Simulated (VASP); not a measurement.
# NiPS3: structure and properties in VASP

Aim: relax NiPS3 with PBEsol + D3(BJ) + U, compute its properties on that cell and hold them against experiment. The steps: relaxing cell and atoms (PBEsol + D3(BJ) + U), second relaxation, single point with fields (PBEsol + D3(BJ) + U), band structure (PBEsol + D3(BJ) + U), total and projected DOS (PBEsol + D3(BJ) + U), optical spectrum (PBEsol + D3(BJ) + U) and vibrations at Γ (PBEsol + D3(BJ) + U). Left out of this account: 1 further run (relaxation: it shows nothing beyond the runs told). The start is a computed cell from the Materials Project.

Main program and level: VASP 6.6.1; PBEsol with D3(BJ), DFT+U (Ni d 4 eV), spin-polarised from a ferromagnetic start; plane waves and PAW (Ni, P, S).

**Measured values to reproduce.**

“Quasi-2D magnetic correlations in Ni2P2S6 probed by 31P NMR” (2020, arxiv:2004.05403) reports for Ni2P2S6, monoclinic layered, by single-crystal XRD (chemical vapour transport crystal with stacking faults, 293 K): lattice constant a 5.8165 ± 0.0007 Å [room-temperature cell; refinement shows partial Ni and P site occupancies, linked to …]; lattice constant b 10.0737 ± 0.0012 Å [room-temperature cell; refinement shows partial Ni and P site occupancies, linked to …]; lattice constant c 6.6213 ± 0.0008 Å [room-temperature cell; refinement shows partial Ni and P site occupancies, linked to …].

For NiPS3, monoclinic layered honeycomb (bulk crystal), “Spin wave Hamiltonian and anomalous scattering in NiPS3” (2023, arxiv:2302.07242) quotes earlier work: moment of Ni (static ordered moment per Ni) 1.05 μB [Literature value quoted in discussion; moment reduced by quantum fluctuations].

Report form: the programs' logs are mostly left out.

## (1) Set-up

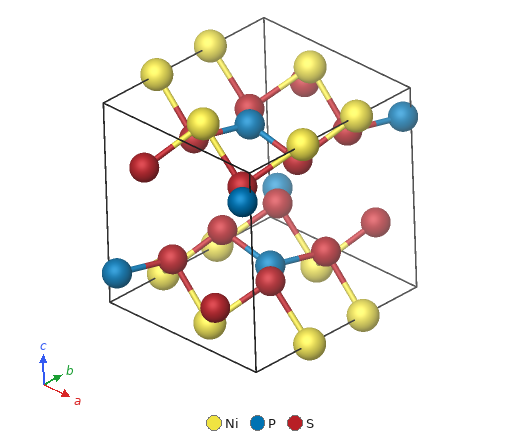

The cell as given, slightly off an axis (nickel yellow, phosphorus blue, sulfur red). This picture shows the conventional cell, with its axes. Some periodic images of atoms are drawn too.

## (2) Relaxing cell and atoms (PBEsol + D3(BJ) + U)

The start need not lie at this functional's minimum. ISIF = 3 frees volume, shape and positions, and EDIFFG sets the threshold on forces and stress at which the search stops. PBEsol restores the gradient expansion of exchange and is tuned for the cells of solids. A dispersion term adds the long-range attraction that semilocal functionals lack. D3 with Becke-Johnson damping keeps a finite attraction at short range. A Hubbard U penalises fractional filling of the localised shell, which semilocal functionals favour.

Contents of INCAR:

```
SYSTEM = NiPS3
PREC = Accurate
ENCUT = 400
EDIFF = 1E-06
NELM = 100
ISMEAR = 0
SIGMA = 0.05
LREAL = .FALSE.
ALGO = Normal
GGA = PS
IVDW = 12
NBANDS = 48
ISPIN = 2
MAGMOM = 1 1 0 0 0 0 0 0 0 0
LDAU = .TRUE.
LDAUTYPE = 2
LDAUL = 2 -1 -1
LDAUU = 4 0 0
LDAUJ = 0 0 0
LDAUPRINT = 1
LASPH = .TRUE.
LMAXMIX = 4
LORBIT = 11
LWAVE = .FALSE.
LCHARG = .FALSE.
KPAR = 8
IBRION = 2
NSW = 60
ISIF = 3
EDIFFG = -0.01
```

Contents of POSCAR:

```
NiPS3
1.0
    2.9097750000     -5.0420210000      0.0000000000
    2.9097750000      5.0420210000      0.0000000000
   -1.9263320000      0.0000000000      6.6214300000
Ni P S
2 2 6
Direct
    0.3331320000      0.6668680000      0.0000000000
    0.6668680000      0.3331320000      0.0000000000
    0.0552140000      0.0552140000      0.1648810000
    0.9447860000      0.9447860000      0.8351190000
    0.0762910000      0.4220480000      0.2292310000
    0.5779520000      0.9237090000      0.7707690000
    0.2695210000      0.2695210000      0.7706540000
    0.7304790000      0.7304790000      0.2293460000
    0.4220480000      0.0762910000      0.2292310000
    0.9237090000      0.5779520000      0.7707690000
```

Contents of KPOINTS:

```
Automatic mesh
0
Gamma
5 5 4
0 0 0
```

PAW data sets: Ni, P and S (PBE family, release 64).

Run with:

```console
$ mpirun -np 8 vasp_std
```

Elapsed: 11 min, on 8 MPI ranks of Intel Xeon 6975P-C (Granite Rapids), shared host; peak memory 4.6 GiB; 86 min of CPU time.

The magnetic state follows from one typed start and may not be the lowest. Experiment finds antiferromagnetic order in this phase (below 156 K, arxiv:2004.05403), so this ferromagnetic run describes another state. The gap is read on the k-mesh alone, so it is an upper bound where the band edges lie off the mesh. Direct gaps are counted within one spin. The valence top and the conduction bottom belong to opposite spins. The PAW data sets were made with PBE, which is usual practice but a small mismatch for other functionals. After so large a change of volume the plane waves of the start cell no longer fit, so the final stress carries a basis-set error. The run keeps the 4 symmetry operations of its start, so it cannot find a distortion of lower symmetry.

Relaxation path (22 of 25):

```tsv
step	energy less that of the first step (eV)	largest force (eV/Å)	pressure (GPa)	volume (Å³)
1	0.0000	0.3075	-4.03	194.29
2	-0.0548	0.8481	3.02	180.86
3	-0.1139	0.4241	-0.19	186.27
4	-0.1494	0.4494	-0.17	184.02
6	-0.1784	0.6186	-0.17	181.14
7	-0.2045	0.2142	-0.10	177.78
8	-0.2200	0.2000	-0.09	177.07
9	-0.2614	0.1632	0.00	174.91
10	-0.3147	0.2158	0.33	170.54
11	-0.2148	0.4252	2.00	161.60
12	-0.3190	0.1797	0.70	169.06
14	-0.3251	0.0697	-0.17	169.63
15	-0.3273	0.0068	-0.17	169.33
16	-0.3273	0.0086	-0.18	169.31
17	-0.3272	0.0375	0.22	168.66
18	-0.3274	0.0197	0.00	169.02
19	-0.3275	0.0252	0.03	168.91
20	-0.3275	0.0255	0.04	168.91
22	-0.3275	0.0102	-0.03	168.94
23	-0.3275	0.0199	0.01	168.87
24	-0.3276	0.0125	0.01	168.89
25	-0.3276	0.0080	-0.04	168.90
```

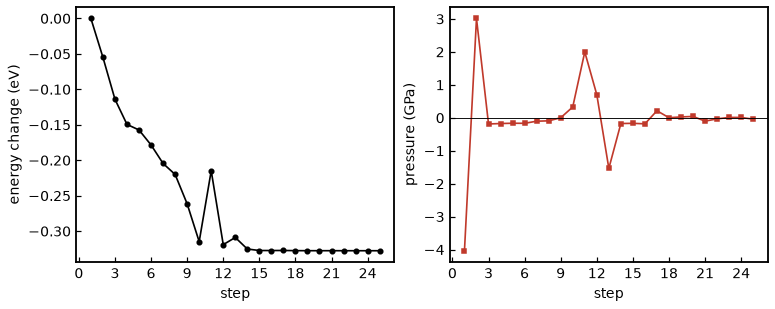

Energy and pressure along the relaxation.

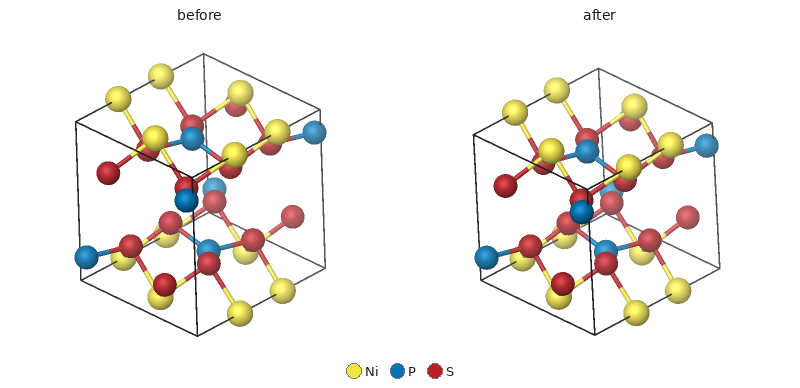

Before and after, at one scale.

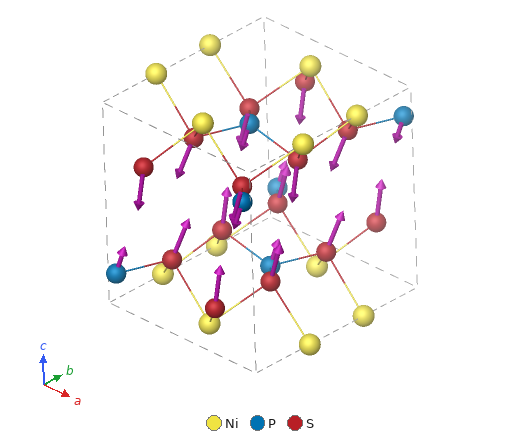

Displacements in the relaxation, exaggerated, measured against the changing cell; the longest in the cell stands for 0.14 Å. Some periodic images of atoms are drawn too.

```tsv
cell as run	before	after	change
a (Å)	5.821	5.691	-2.2 %
b (Å)	5.821	5.691	-2.2 %
c (Å)	6.896	6.312	-8.5 %
α (°)	98.03	98.62	+0.6 %
β (°)	98.03	98.62	+0.6 %
γ (°)	120.02	119.99	-0.0 %
volume (Å³/atom)	19.43	16.89	-13.1 %
```

The atoms that moved most (Å, as changes of fractional coordinates times the final cell):

```tsv
atom	dx	dy	dz	length
S6	-0.013	0.019	-0.137	0.139
S10	-0.013	-0.019	-0.137	0.139
S9	0.013	-0.019	0.137	0.139
S5	0.013	0.019	0.137	0.139
S8	-0.015	0.000	0.138	0.139
S7	0.015	0.000	-0.138	0.139
P3	0.006	0.000	0.085	0.086
P4	-0.006	0.000	-0.085	0.086
```

Final coordinates:

```xyz
10
Lattice="2.8456 -4.9282 -0.0017 2.8456 4.9282 -0.0017 -1.8878 0.0000 6.0230" Properties=species:S:1:pos:R:3 pbc="T T T"
Ni    2.8456    1.6465   -0.0017
Ni    2.8456   -1.6465   -0.0017
P     0.0092    0.0000    1.0782
P     3.7942    0.0000    4.9414
S     0.9986    1.7228    1.5170
S     2.8047    1.7228    4.5026
S     0.0939    0.0000    4.5025
S     3.7094    0.0000    1.5171
S     0.9986   -1.7228    1.5170
S     2.8047   -1.7228    4.5026
```

Numbers from this step:

```yaml
electrons: 66
bands: 48
irreducible_k_points: 33
symmetry_operations: 4
free_energy_toten: -52.1128 eV
fermi_energy: 6.442 eV
pressure: -0.04023 GPa
moment_of_the_cell_from_the_last_line_of_the_log: 4 μB
metallic: no
valence_top_at_k: 0.4, 0.4, 0.25
conduction_bottom_at_k: 0.2, 0.2, 0.5
least_direct_gap_on_the_k_mesh_within_one_spin: 1.804 eV
scf_cycles_over_all_ionic_steps: 227
gap_on_the_k_mesh: 0.6763 eV
```

Spin moment in the PAW sphere by atom:

```tsv
atom	spin moment in the PAW sphere (μB)
Ni1	1.39
Ni2	1.39
P3	0.01
P4	0.01
S5	0.12
S6	0.12
S7	0.12
S8	0.12
S9	0.12
S10	0.12
```

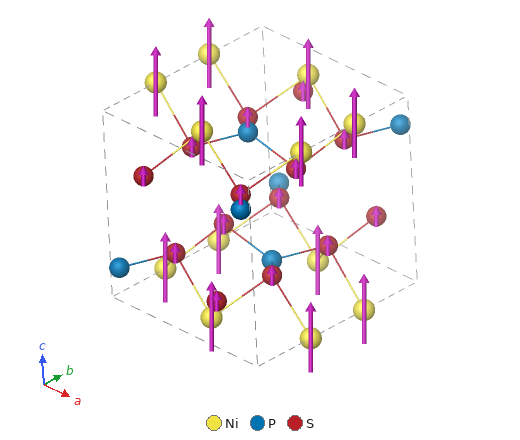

Spin moment in the PAW sphere as arrows, the longest 1.39 μB. Up and down stand for the sign. Arrows give size and sign along the axis of quantisation, drawn up and down the page. Each arrow also spans its atom, so small moments look longer than they are. Some periodic images of atoms are drawn too.

It ends with a largest force of 0.008 eV/Å and a pressure of -0.04 GPa.

## (3) Second relaxation

The basis stayed that of the start cell while the cell moved. A rerun from the cell reached resets it; the error of the finite cutoff stays.

INCAR is that of step 2.

Contents of POSCAR:

```
NiPS3
1.0
    2.8455955645     -4.9282173603     -0.0016828978
    2.8455955645      4.9282173603     -0.0016828978
   -1.8878334336      0.0000000000      6.0229634110
Ni P S
2 2 6
Direct
    0.3329483198      0.6670516802      0.0000000000
    0.6670516802      0.3329483198      0.0000000000
    0.0610074300      0.0610074300      0.1790558962
    0.9389925700      0.9389925700      0.8209441038
    0.0842750551      0.4338473891      0.2520101289
    0.5661526109      0.9157249449      0.7479898711
    0.2645260399      0.2645260399      0.7476977365
    0.7354739601      0.7354739601      0.2523022635
    0.4338473891      0.0842750551      0.2520101289
    0.9157249449      0.5661526109      0.7479898711
```

KPOINTS is that of step 2.

Run with:

```console
$ mpirun -np 8 vasp_std
```

The job ended after 4.3 min (8 MPI ranks; peak memory 4.2 GiB; 34 min of CPU time).

Step by step:

```tsv
step	energy less that of the first step (eV)	largest force (eV/Å)	pressure (GPa)	volume (Å³)
1	0.0000	0.0081	-0.09	168.90
2	-0.0001	0.0200	0.03	168.67
3	-0.0001	0.0163	0.07	168.70
4	-0.0001	0.0101	-0.02	168.77
5	-0.0001	0.0120	-0.05	168.74
6	-0.0001	0.0143	-0.03	168.72
7	-0.0001	0.0151	0.03	168.71
8	-0.0001	0.0182	0.01	168.65
9	-0.0002	0.0247	-0.06	168.54
10	-0.0002	0.0172	-0.03	168.49
11	-0.0002	0.0112	0.05	168.38
12	-0.0002	0.0121	0.04	168.41
13	-0.0002	0.0125	-0.02	168.45
14	-0.0002	0.0116	-0.05	168.42
15	-0.0002	0.0108	0.01	168.41
16	-0.0002	0.0101	0.01	168.42
17	-0.0002	0.0062	-0.02	168.45
```

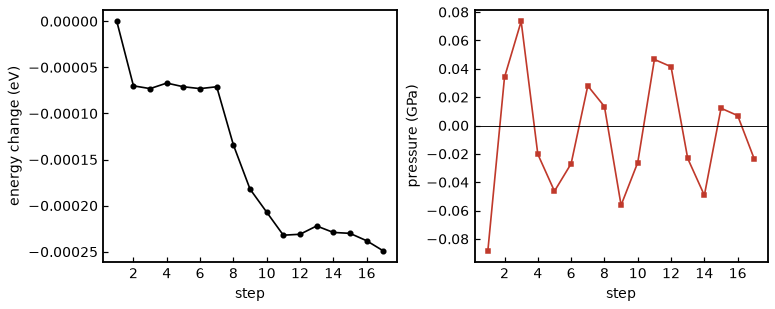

Energy and pressure along the relaxation.

```tsv
cell as run	before	after	change
a (Å)	5.691	5.690	-0.0 %
b (Å)	5.691	5.690	-0.0 %
c (Å)	6.312	6.300	-0.2 %
α (°)	98.62	98.66	+0.0 %
β (°)	98.62	98.66	+0.0 %
volume (Å³/atom)	16.89	16.85	-0.3 %
```

The relaxed structure:

```xyz
10
Lattice="2.8454 -4.9274 -0.0029 2.8454 4.9274 -0.0029 -1.8902 0.0000 6.0094" Properties=species:S:1:pos:R:3 pbc="T T T"
Ni    2.8454    1.6464   -0.0029
Ni    2.8454   -1.6464   -0.0029
P     0.0099    0.0000    1.0780
P     3.7907    0.0000    4.9256
S     0.9994    1.7229    1.5157
S     2.8011    1.7229    4.4879
S     0.0910    0.0000    4.4892
S     3.7095    0.0000    1.5144
S     0.9994   -1.7229    1.5157
S     2.8011   -1.7229    4.4879
```

This step gave:

```
free energy (TOTEN)                             : -52.0891 eV
Fermi energy                                    : 6.485 eV
pressure                                        : -0.02368 GPa
least direct gap on the k-mesh, within one spin : 1.802 eV
SCF cycles over all ionic steps                 : 96
gap on the k-mesh                               : 0.6728 eV
```

It ends with a largest force of 0.006 eV/Å and a pressure of -0.02 GPa.

## (4) Single point with fields (PBEsol + D3(BJ) + U)

The relaxed cell gets a fresh self-consistent run, on a basis set for its own volume, to fix the density and to check the remaining stress.

Edit INCAR of step 3 so:

```diff
@@ -24,7 +24,5 @@
 LWAVE = .FALSE.
-LCHARG = .FALSE.
-KPAR = 8
-IBRION = 2
-NSW = 60
-ISIF = 3
-EDIFFG = -0.01
+LCHARG = .TRUE.
+ISIF = 2
+LELF = .TRUE.
+LVHAR = .TRUE.
```

Contents of POSCAR:

```
NiPS3
1.0
    2.8453685117     -4.9274063085     -0.0028775339
    2.8453685117      4.9274063085     -0.0028775339
   -1.8902062692      0.0000000000      6.0093561760
Ni P S
2 2 6
Direct
    0.3329366591      0.6670633409      0.0000000000
    0.6670633409      0.3329366591      0.0000000000
    0.0613380312      0.0613380312      0.1794464306
    0.9386619688      0.9386619688      0.8205535694
    0.0846527377      0.4343018922      0.2524713708
    0.5656981078      0.9153472623      0.7475286292
    0.2642063195      0.2642063195      0.7472822922
    0.7357936805      0.7357936805      0.2527177078
    0.4343018922      0.0846527377      0.2524713708
    0.9153472623      0.5656981078      0.7475286292
```

KPOINTS is that of step 3.

Run with:

```console
$ mpirun -np 8 vasp_std
```

Wall time 42 s (8 MPI ranks); peak memory 1.5 GiB.

With spin, VASP writes an ELF for each channel.

Numbers from this step:

```yaml
scf_cycles: 17
free_energy_toten: -52.0885 eV
pressure: -0.008769 GPa
moment_of_the_cell_from_the_last_line_of_the_log: 4.000 μB
least_direct_gap_on_the_k_mesh_within_one_spin: 1.801 eV
gap_on_the_k_mesh: 0.6726 eV
```

Valence electrons inside each PAW sphere by angular momentum. Sphere charges, by row:

```tsv
atom	s (e)	p (e)	d (e)	tot (e)
Ni1	0.389	0.458	8.317	9.164
Ni2	0.389	0.458	8.317	9.164
P3	0.994	1.445	0	2.439
P4	0.994	1.445	0	2.439
S5	1.357	2.341	0	3.698
S6	1.357	2.341	0	3.698
S7	1.354	2.345	0	3.699
S8	1.354	2.345	0	3.699
S9	1.357	2.341	0	3.698
S10	1.357	2.341	0	3.698
```

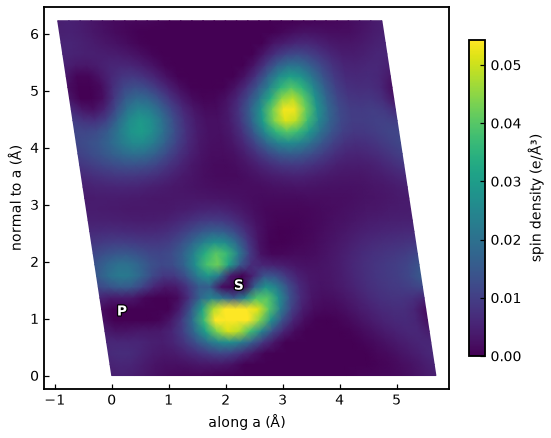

Spin density in the ac plane of the cell as run, not the conventional one, at fractional y = 0.061, with atoms of P and S within 0.2 Å of it.

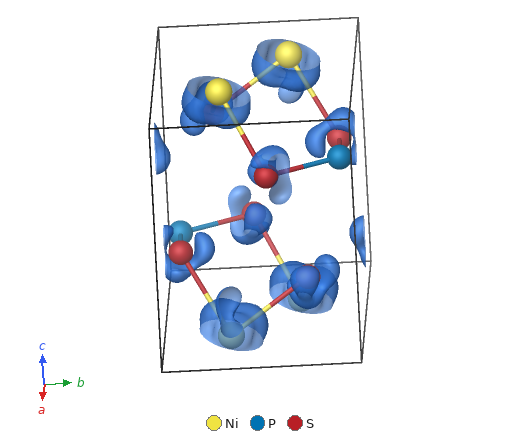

Surface of spin density = 0.047 e/Å³, which holds about 70 % of the integral of its size. Drawn on the cell as run, not the conventional one.

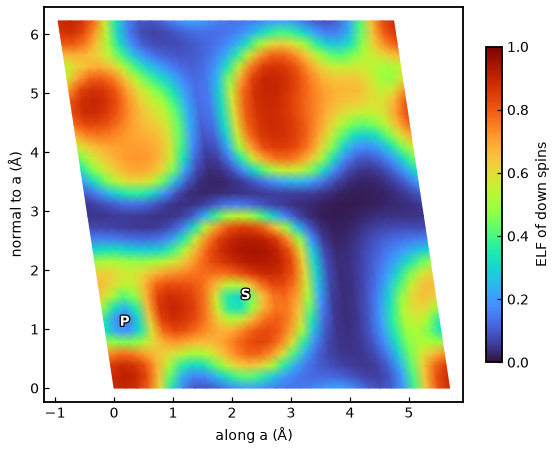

ELF of down spins in the ac plane of the cell as run, not the conventional one, at fractional y = 0.061, with atoms of P and S within 0.2 Å of it. It is the smooth field of the valence electrons, not physical close to the nuclei.

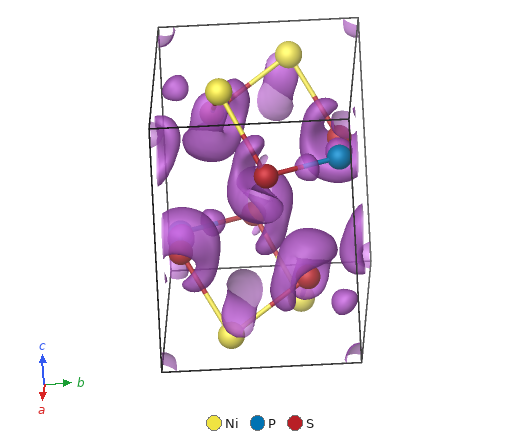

Surface of ELF of down spins = 0.85. Drawn on the cell as run, not the conventional one.

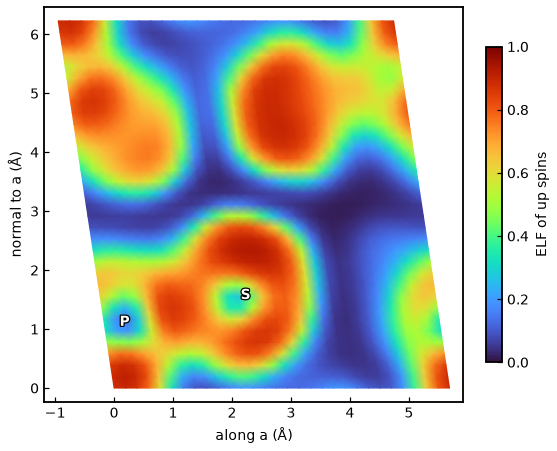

ELF of up spins in the ac plane of the cell as run, not the conventional one, at fractional y = 0.061, with atoms of P and S within 0.2 Å of it. It is the smooth field of the valence electrons, not physical close to the nuclei.

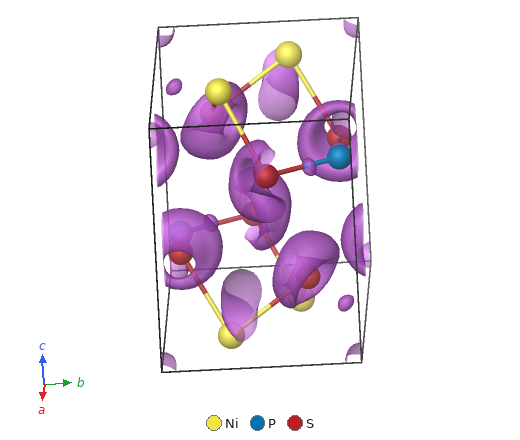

Surface of ELF of up spins = 0.85. Drawn on the cell as run, not the conventional one.

In this run the pressure is -0.01 GPa, small enough to go on.

(Continued in part 2 of 2.)

[Lines on the potential files, build, host, timing and source positions are cut from VASP's logs without a mark.]

[Logs are printed without paths, hosts, clocks, repeated set-up lines and the standing remarks that a program may print on its own settings, such as how far it seeks lower states.]

[Hosts, paths, dates, database ids (printed as entryN), source tags and the programs' standing remarks are cut or masked in the printed files.]

[A measured line is paired with the nearest computed mode of its activity, which favours agreement.]

[In band tables of VASP the shares of atoms and orbitals are scaled to a sum of 1 inside the atoms' spheres.]
